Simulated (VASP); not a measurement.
# MgNi3C: magnetic orders, part 3 of 5

Wanted: the lowest of several collinear orders of MgNi3C. The start is a cell from a database of measured crystal structures.

VASP 6.6.1, plane waves and PAW; the level of theory is named at each step.

Still holding for the runs below: The k-mesh is coarse for a metal. A U on the itinerant d states of such a compound is hard to justify; it moves the bands at the Fermi level.

So far. Step 2 (Magnetic order, start order fm, signs ++++++): The largest moment at the end is 0.01 μB, and the moments of the cell sum to -0.01 μB. Step 3 (Magnetic order, start order AFM 1, signs +++---): The largest moment at the end is 0.02 μB, and the moments of the cell sum to 0.00 μB.

## Step 4: Magnetic order, start order AFM 2, signs +-+-+-

Level of this step: PBEsol, DFT+U (Ni d 2 eV), spin-polarised, from moments of both signs; plane waves and PAW (Ni, Mg, C) (VASP).

INCAR

```
SYSTEM = MgNi3C
PREC = Accurate
ENCUT = 480
EDIFF = 1E-06
NELM = 150
ISMEAR = 0
SIGMA = 0.05
LREAL = .FALSE.
ALGO = Normal
GGA = PS
NBANDS = 56
ISPIN = 2
MAGMOM = 1 -1 1 -1 1 -1 0 0 0 0
LDAU = .TRUE.
LDAUTYPE = 2
LDAUL = 2 -1 -1
LDAUU = 2 0 0
LDAUJ = 0 0 0
LDAUPRINT = 1
LASPH = .TRUE.
LMAXMIX = 4
LORBIT = 11
LWAVE = .FALSE.
LCHARG = .FALSE.
KPAR = 2
AMIX = 0.2
BMIX = 1E-04
AMIX_MAG = 0.8
BMIX_MAG = 1E-04
```

POSCAR

```
MgNi3C
1.0
    3.8089000000      0.0000000000      0.0000000000
    0.0000000000      7.6178000000      0.0000000000
    0.0000000000      0.0000000000      3.8089000000
Ni Mg C
6 2 2
Direct
    0.5000000000      0.2500000000      0.0000000000
    0.5000000000      0.7500000000      0.0000000000
    0.5000000000      0.0000000000      0.5000000000
    0.5000000000      0.5000000000      0.5000000000
    0.0000000000      0.2500000000      0.5000000000
    0.0000000000      0.7500000000      0.5000000000
    0.0000000000      0.0000000000      0.0000000000
    0.0000000000      0.5000000000      0.0000000000
    0.5000000000      0.2500000000      0.5000000000
    0.5000000000      0.7500000000      0.5000000000
```

KPOINTS

```
Automatic mesh
0
Gamma
5 3 5
0 0 0
```

Potentials, in the order of the species: Ni, Mg and C (PBE family, release 64).

On the command line:

```bash
$ mpirun -np 2 vasp_std
```

Output:

```text
[... set-up lines as in an earlier step ...]
 entering main loop
       N       E                     dE             d eps       ncg     rms          rms(c)
DAV:   1     0.545779200202E+03    0.54578E+03   -0.28933E+04  2728   0.154E+03
DAV:   2     0.605045003681E+01   -0.53973E+03   -0.50057E+03  2688   0.343E+02
DAV:   3    -0.602875776366E+02   -0.66338E+02   -0.62192E+02  3000   0.138E+02
DAV:   4    -0.632610861770E+02   -0.29735E+01   -0.29432E+01  2968   0.293E+01
[...]
DAV:  15    -0.537452691430E+02   -0.32436E-04   -0.12110E-04  3448   0.118E-01    0.227E-02
DAV:  16    -0.537452708956E+02   -0.17527E-05   -0.22352E-05  3408   0.381E-02    0.134E-02
DAV:  17    -0.537452714988E+02   -0.60315E-06   -0.75479E-06  2240   0.220E-02
   1 F= -.53745271E+02 E0= -.53738698E+02  d E =-.131461E-01  mag=     0.0000
```

Elapsed: 1.7 min, on 2 MPI ranks of AMD EPYC 7R43, shared host; peak memory 0.51 GiB.

From OUTCAR (step 4):

```text
  Total       -5.8830052     -6.0196672     -5.8830052     -0.0000000      0.0000000      0.0000000
  in kB      -85.2866603    -87.2678655    -85.2866603     -0.0000000      0.0000000      0.0000000
  external PRESSURE =     -85.9470620 kB  Pullay stress =       0.0000000 kB

 POSITION                                       TOTAL-FORCE (eV/Angst)
 -----------------------------------------------------------------------------------
      1.90445      1.90445      0.00000        -0.000000     -0.000007     -0.000000
      1.90445      5.71335      0.00000        -0.000000     -0.000007     -0.000000
      1.90445      0.00000      1.90445        -0.000000     -0.000004      0.000000
      1.90445      3.80890      1.90445         0.000000     -0.000004      0.000000
      0.00000      1.90445      1.90445        -0.000000     -0.000007     -0.000000
      0.00000      5.71335      1.90445        -0.000000     -0.000007     -0.000000
      0.00000      0.00000      0.00000        -0.000000      0.000003     -0.000000
      0.00000      3.80890      0.00000        -0.000000      0.000003     -0.000000
      1.90445      1.90445      1.90445        -0.000000      0.000016     -0.000000
      1.90445      5.71335      1.90445        -0.000000      0.000016     -0.000000
 -----------------------------------------------------------------------------------
    total drift:                                0.000000     -0.000051      0.000000

  FREE ENERGIE OF THE ION-ELECTRON SYSTEM (eV)
  ---------------------------------------------------
  free  energy   TOTEN  =       -53.7452714988 eV

  energy  without entropy=      -53.7321254048  energy(sigma->0) =      -53.73869845

 magnetization (x)
# of ion       s       p       d       tot
------------------------------------------
    1        0.000  -0.000  -0.001  -0.001
    2       -0.000   0.000   0.001   0.001
    3        0.000  -0.000  -0.001  -0.001
    4       -0.000   0.000   0.001   0.001
    5        0.000  -0.000  -0.001  -0.001
    6       -0.000   0.000   0.001   0.001
    7       -0.000  -0.000   0.000  -0.000
    8        0.000   0.000  -0.000   0.000
    9       -0.000  -0.000   0.000  -0.000
   10        0.000   0.000   0.000   0.000
--------------------------------------------------
tot          0.000   0.000   0.000   0.000

[... 2 parts as in an earlier step ...]

[... 1 further part left out ...]
[key lines of the parts left out:]
E-fermi :   7.2905
```

The largest moment at the end is 0.00 μB, and the moments of the cell sum to 0.00 μB.

## Step 5: Magnetic order, start order AFM 3, signs +-+--+

Edit INCAR of step 4 so:

```diff
@@ -12,3 +12,3 @@
 ISPIN = 2
-MAGMOM = 1 -1 1 -1 1 -1 0 0 0 0
+MAGMOM = 1 -1 1 -1 -1 1 0 0 0 0
 LDAU = .TRUE.
```

POSCAR is that of step 4.

KPOINTS is that of step 4.

On the command line:

```bash
$ mpirun -np 2 vasp_std
```

Output:

```text
[... set-up lines as in an earlier step ...]
 entering main loop
       N       E                     dE             d eps       ncg     rms          rms(c)
DAV:   1     0.545723730154E+03    0.54572E+03   -0.28934E+04  2728   0.154E+03
DAV:   2     0.622409878176E+01   -0.53950E+03   -0.50019E+03  2688   0.343E+02
DAV:   3    -0.602201482067E+02   -0.66444E+02   -0.62135E+02  3008   0.139E+02
DAV:   4    -0.632276956045E+02   -0.30075E+01   -0.29771E+01  2968   0.295E+01
[...]
DAV:  18    -0.537452687546E+02   -0.27440E-05   -0.28902E-05  2088   0.403E-02    0.707E-03
DAV:  19    -0.537452701308E+02   -0.13762E-05   -0.13609E-05  3216   0.244E-02    0.535E-03
DAV:  20    -0.537452705932E+02   -0.46244E-06   -0.35103E-06  1640   0.136E-02
   1 F= -.53745271E+02 E0= -.53738697E+02  d E =-.131473E-01  mag=    -0.0000
```

It took 96 s on 2 MPI ranks; peak memory 0.52 GiB.

Parts of OUTCAR (step 5):

```text
  Total       -5.8462380     -5.9751935     -5.8462380      0.0000000      0.0000000      0.0000000
  in kB      -84.7536416    -86.6231246    -84.7536416      0.0000000      0.0000000      0.0000000
  external PRESSURE =     -85.3768026 kB  Pullay stress =       0.0000000 kB

 POSITION                                       TOTAL-FORCE (eV/Angst)
 -----------------------------------------------------------------------------------
      1.90445      1.90445      0.00000        -0.000000     -0.000007      0.000000
      1.90445      5.71335      0.00000        -0.000000     -0.000007      0.000000
      1.90445      0.00000      1.90445        -0.000000     -0.000000     -0.000000
      1.90445      3.80890      1.90445        -0.000000     -0.000000     -0.000000
      0.00000      1.90445      1.90445        -0.000000      0.000007     -0.000000
      0.00000      5.71335      1.90445        -0.000000      0.000007      0.000000
      0.00000      0.00000      0.00000        -0.000000      0.000000      0.000000
      0.00000      3.80890      0.00000        -0.000000      0.000000      0.000000
      1.90445      1.90445      1.90445         0.000000     -0.000000     -0.000000
      1.90445      5.71335      1.90445         0.000000     -0.000000     -0.000000
 -----------------------------------------------------------------------------------
    total drift:                                0.000000      0.000000      0.000000

  FREE ENERGIE OF THE ION-ELECTRON SYSTEM (eV)
  ---------------------------------------------------
  free  energy   TOTEN  =       -53.7452705932 eV

  energy  without entropy=      -53.7321232950  energy(sigma->0) =      -53.73869694

 magnetization (x)
# of ion       s       p       d       tot
------------------------------------------
    1        0.000   0.000  -0.001  -0.001
    2       -0.000  -0.000   0.001   0.001
    3       -0.000   0.000   0.001   0.001
    4        0.000  -0.000  -0.001  -0.001
    5       -0.000  -0.000   0.001   0.001
    6        0.000   0.000  -0.001  -0.001
    7       -0.000   0.000  -0.000  -0.000
    8        0.000  -0.000   0.000   0.000
    9        0.000   0.000   0.000   0.000
   10        0.000   0.000   0.000   0.000
--------------------------------------------------
tot          0.000   0.000   0.000   0.000

[... 2 parts as in an earlier step ...]

[... 1 further part left out ...]
[key lines of the parts left out:]
E-fermi :   7.2905
```

The largest moment at the end is 0.00 μB, and the moments of the cell sum to 0.00 μB.

## Step 6: Magnetic order, start order ferri 4, signs +-+++-

Edit INCAR of step 5 so:

```diff
@@ -12,3 +12,3 @@
 ISPIN = 2
-MAGMOM = 1 -1 1 -1 -1 1 0 0 0 0
+MAGMOM = 1 -1 1 1 1 -1 0 0 0 0
 LDAU = .TRUE.
```

POSCAR is that of step 5.

KPOINTS is that of step 5.

On the command line:

```bash
$ mpirun -np 2 vasp_std
```

Output:

```text
[... set-up lines as in an earlier step ...]
 entering main loop
       N       E                     dE             d eps       ncg     rms          rms(c)
DAV:   1     0.545502082160E+03    0.54550E+03   -0.28946E+04  2728   0.154E+03
DAV:   2     0.604885463814E+01   -0.53945E+03   -0.50015E+03  2688   0.343E+02
DAV:   3    -0.603430659689E+02   -0.66392E+02   -0.62040E+02  3024   0.138E+02
DAV:   4    -0.633466815438E+02   -0.30036E+01   -0.29708E+01  2976   0.293E+01
[...]
DAV:  25    -0.537511660207E+02   -0.81861E-05   -0.43668E-05  2904   0.514E-02    0.881E-03
DAV:  26    -0.537511674341E+02   -0.14134E-05   -0.83538E-06  2440   0.362E-02    0.412E-03
DAV:  27    -0.537511679151E+02   -0.48101E-06   -0.45163E-06  2344   0.147E-02
   1 F= -.53751168E+02 E0= -.53743653E+02  d E =-.150305E-01  mag=     0.8518
```

Wall time 3 min (2 MPI ranks); peak memory 0.51 GiB; 6 min of CPU time.

Parts of OUTCAR (step 6):

```text
  Total       -5.8511658     -5.8625694     -5.8511658     -0.0000000      0.0000000      0.0000000
  in kB      -84.8250797    -84.9904002    -84.8250797     -0.0000000      0.0000000      0.0000000
  external PRESSURE =     -84.8801865 kB  Pullay stress =       0.0000000 kB

 POSITION                                       TOTAL-FORCE (eV/Angst)
 -----------------------------------------------------------------------------------
      1.90445      1.90445      0.00000        -0.000000     -0.000000      0.000000
      1.90445      5.71335      0.00000         0.000000     -0.000000     -0.000000
      1.90445      0.00000      1.90445        -0.000000     -0.000080      0.000000
      1.90445      3.80890      1.90445         0.000000      0.000080     -0.000000
      0.00000      1.90445      1.90445        -0.000000     -0.000000     -0.000000
      0.00000      5.71335      1.90445        -0.000000     -0.000000     -0.000000
      0.00000      0.00000      0.00000        -0.000000     -0.000069     -0.000000
      0.00000      3.80890      0.00000        -0.000000      0.000069     -0.000000
      1.90445      1.90445      1.90445        -0.000000     -0.000000     -0.000000
      1.90445      5.71335      1.90445        -0.000000     -0.000000     -0.000000
 -----------------------------------------------------------------------------------
    total drift:                                0.000000      0.000000      0.000000

  FREE ENERGIE OF THE ION-ELECTRON SYSTEM (eV)
  ---------------------------------------------------
  free  energy   TOTEN  =       -53.7511679151 eV

  energy  without entropy=      -53.7361373888  energy(sigma->0) =      -53.74365265

 magnetization (x)
# of ion       s       p       d       tot
------------------------------------------
    1        0.004   0.004   0.141   0.149
    2        0.004   0.004   0.142   0.149
    3        0.004   0.009   0.080   0.093
    4        0.004   0.009   0.080   0.093
    5        0.004   0.004   0.141   0.149
    6        0.004   0.004   0.142   0.149
    7       -0.002   0.001  -0.000  -0.001
    8       -0.002   0.001  -0.000  -0.001
    9        0.002   0.030   0.000   0.032
   10        0.002   0.030   0.000   0.032
--------------------------------------------------
tot          0.025   0.095   0.724   0.845

[... 2 parts as in an earlier step ...]

[... 1 further part left out ...]
[key lines of the parts left out:]
E-fermi :   7.3322
```

The magnetic state follows from one typed start and may not be the lowest.

Spin moment in the PAW sphere by atom:

```csv
atom,spin moment in the PAW sphere (μB)
Ni1,0.149
Ni2,0.149
Ni3,0.093
Ni4,0.093
Ni5,0.149
Ni6,0.149
Mg7,-0.001
Mg8,-0.001
C9,0.032
C10,0.032
```

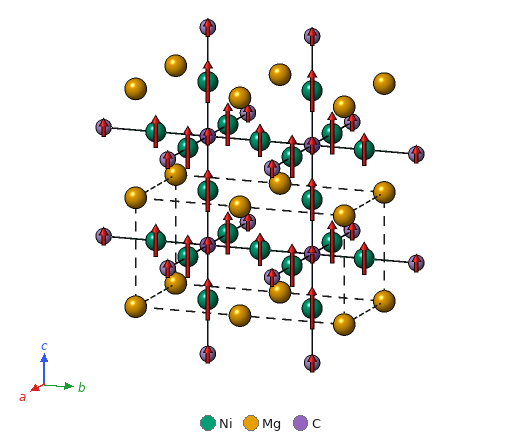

Spin moment in the PAW sphere as arrows, the longest 0.149 μB. Up and down stand for the sign. Arrows give size and sign along the axis of quantisation, drawn up and down the page. Each arrow also spans its atom, so small moments look longer than they are. 1×1×2 cells are drawn. Some periodic images of atoms are drawn too.

The largest moment at the end is 0.15 μB, and the moments of the cell sum to 0.85 μB.

## Step 7: Magnetic order, start order ferri 5, signs +-++-+

Edit INCAR of step 6 so:

```diff
@@ -12,3 +12,3 @@
 ISPIN = 2
-MAGMOM = 1 -1 1 1 1 -1 0 0 0 0
+MAGMOM = 1 -1 1 1 -1 1 0 0 0 0
 LDAU = .TRUE.
```

POSCAR is that of step 6.

KPOINTS is that of step 6.

On the command line:

```bash
$ mpirun -np 2 vasp_std
```

Output:

```text
[... set-up lines as in an earlier step ...]
 entering main loop
       N       E                     dE             d eps       ncg     rms          rms(c)
DAV:   1     0.545741639635E+03    0.54574E+03   -0.28946E+04  2728   0.154E+03
DAV:   2     0.624665974826E+01   -0.53949E+03   -0.49994E+03  2688   0.343E+02
DAV:   3    -0.602603919001E+02   -0.66507E+02   -0.62063E+02  3008   0.139E+02
DAV:   4    -0.632797478600E+02   -0.30194E+01   -0.29875E+01  3000   0.295E+01
[...]
DAV:  23    -0.537511618711E+02   -0.68658E-05   -0.97886E-05  4376   0.116E-01    0.922E-03
DAV:  24    -0.537511674685E+02   -0.55973E-05   -0.26864E-05  2952   0.347E-02    0.364E-03
DAV:  25    -0.537511672165E+02    0.25201E-06   -0.71606E-06  1696   0.332E-02
   1 F= -.53751167E+02 E0= -.53743662E+02  d E =-.150112E-01  mag=     0.8516
```

Run time: 3.1 min. Hardware: 2 MPI ranks; peak memory 0.51 GiB.

OUTCAR, selected parts (step 7):

```text
  Total       -5.8700342     -5.8813448     -5.8700342      0.0000000      0.0000000      0.0000000
  in kB      -85.0986179    -85.2625891    -85.0986179      0.0000000      0.0000000      0.0000000
  external PRESSURE =     -85.1532750 kB  Pullay stress =       0.0000000 kB

 POSITION                                       TOTAL-FORCE (eV/Angst)
 -----------------------------------------------------------------------------------
      1.90445      1.90445      0.00000         0.000000      0.000000     -0.000000
      1.90445      5.71335      0.00000         0.000000      0.000000     -0.000000
      1.90445      0.00000      1.90445         0.000000      0.000000      0.000000
      1.90445      3.80890      1.90445         0.000000      0.000000      0.000000
      0.00000      1.90445      1.90445         0.000000     -0.000000     -0.000000
      0.00000      5.71335      1.90445         0.000000      0.000000      0.000000
      0.00000      0.00000      0.00000        -0.000000      0.000000     -0.000000
      0.00000      3.80890      0.00000         0.000000      0.000000     -0.000000
      1.90445      1.90445      1.90445         0.000000      0.000000      0.000000
      1.90445      5.71335      1.90445         0.000000     -0.000000      0.000000
 -----------------------------------------------------------------------------------
    total drift:                                0.000000      0.000000      0.000000

  FREE ENERGIE OF THE ION-ELECTRON SYSTEM (eV)
  ---------------------------------------------------
  free  energy   TOTEN  =       -53.7511672165 eV

  energy  without entropy=      -53.7361559823  energy(sigma->0) =      -53.74366160

 magnetization (x)
# of ion       s       p       d       tot
------------------------------------------
    1        0.004   0.004   0.142   0.150
    2        0.004   0.004   0.142   0.150
    3        0.004   0.009   0.079   0.093
    4        0.004   0.009   0.079   0.093
    5        0.004   0.004   0.142   0.150
    6        0.004   0.004   0.142   0.150
    7       -0.002   0.001  -0.000  -0.001
    8       -0.002   0.001  -0.000  -0.001
    9        0.002   0.030   0.000   0.032
   10        0.002   0.030   0.000   0.032
--------------------------------------------------
tot          0.025   0.096   0.725   0.846

[... 2 parts as in an earlier step ...]

[... 1 further part left out ...]
[key lines of the parts left out:]
E-fermi :   7.3325
```

The largest moment at the end is 0.15 μB, and the moments of the cell sum to 0.85 μB.

## Step 8: Magnetic order, start order ferri 6, signs +++++-

Edit INCAR of step 7 so:

```diff
@@ -12,3 +12,3 @@
 ISPIN = 2
-MAGMOM = 1 -1 1 1 -1 1 0 0 0 0
+MAGMOM = 1 1 1 1 1 -1 0 0 0 0
 LDAU = .TRUE.
```

POSCAR is that of step 7.

KPOINTS is that of step 7.

On the command line:

```bash
$ mpirun -np 2 vasp_std
```

Output:

```text
[... set-up lines as in an earlier step ...]
 entering main loop
       N       E                     dE             d eps       ncg     rms          rms(c)
DAV:   1     0.541672268061E+03    0.54167E+03   -0.28896E+04  4080   0.153E+03
DAV:   2     0.513512181198E+01   -0.53654E+03   -0.49774E+03  4032   0.340E+02
DAV:   3    -0.604029741640E+02   -0.65538E+02   -0.61207E+02  4512   0.137E+02
DAV:   4    -0.633853471538E+02   -0.29824E+01   -0.29490E+01  4440   0.292E+01
[...]
DAV:  28    -0.537511652595E+02   -0.23961E-05   -0.17463E-05  5176   0.426E-02    0.687E-03
DAV:  29    -0.537511667355E+02   -0.14760E-05   -0.85380E-06  4072   0.289E-02    0.522E-03
DAV:  30    -0.537511674038E+02   -0.66830E-06   -0.43052E-06  2608   0.235E-02
   1 F= -.53751167E+02 E0= -.53743653E+02  d E =-.150282E-01  mag=     0.8503
```

The job ended after 7.1 min (2 MPI ranks; peak memory 0.59 GiB).

OUTCAR, selected parts (step 8):

```text
  Total       -5.8523175     -5.8626251     -5.8650668      0.0000000      0.0000000      0.0000000
  in kB      -84.8417767    -84.9912066    -85.0266050      0.0000000      0.0000000      0.0000000
  external PRESSURE =     -84.9531961 kB  Pullay stress =       0.0000000 kB

 POSITION                                       TOTAL-FORCE (eV/Angst)
 -----------------------------------------------------------------------------------
      1.90445      1.90445      0.00000         0.000000      0.000000      0.000000
      1.90445      5.71335      0.00000         0.000000      0.000000      0.000000
      1.90445      0.00000      1.90445         0.000000     -0.000002      0.000000
      1.90445      3.80890      1.90445         0.000000      0.000002      0.000000
      0.00000      1.90445      1.90445         0.000000      0.000000      0.000000
      0.00000      5.71335      1.90445         0.000000      0.000000      0.000000
      0.00000      0.00000      0.00000         0.000000      0.000048      0.000000
      0.00000      3.80890      0.00000         0.000000     -0.000048      0.000000
      1.90445      1.90445      1.90445         0.000000      0.000000      0.000000
      1.90445      5.71335      1.90445         0.000000      0.000000      0.000000
 -----------------------------------------------------------------------------------
    total drift:                                0.000000      0.000000      0.000000

  FREE ENERGIE OF THE ION-ELECTRON SYSTEM (eV)
  ---------------------------------------------------
  free  energy   TOTEN  =       -53.7511674038 eV

  energy  without entropy=      -53.7361392352  energy(sigma->0) =      -53.74365332

 magnetization (x)
# of ion       s       p       d       tot
------------------------------------------
    1        0.004   0.004   0.143   0.151
    2        0.004   0.004   0.143   0.151
    3        0.004   0.009   0.079   0.093
    4        0.004   0.009   0.079   0.093
    5        0.004   0.004   0.140   0.148
    6        0.004   0.004   0.140   0.148
    7       -0.002   0.001  -0.000  -0.001
    8       -0.002   0.001  -0.000  -0.001
    9        0.002   0.030   0.000   0.032
   10        0.002   0.030   0.000   0.032
--------------------------------------------------
tot          0.025   0.095   0.724   0.845

[... 1 part as in an earlier step ...]

[... 2 further parts left out ...]
[key lines of the parts left out:]
E-fermi :   7.3321
```

The largest moment at the end is 0.15 μB, and the moments of the cell sum to 0.85 μB.

[end of part 3 of 5]

[Lines on the potential files, build, host, timing and source positions are cut from VASP's logs without a mark.]

[Logs are printed without paths, hosts, clocks, repeated set-up lines and the standing remarks that a program may print on its own settings, such as how far it seeks lower states.]

[Hosts, paths, dates, database ids (printed as entryN), source tags and the programs' standing remarks are cut or masked in the printed files.]

[Runs that stopped without an error message from VASP are left out.]

[In band tables of VASP the shares of atoms and orbitals are scaled to a sum of 1 inside the atoms' spheres.]
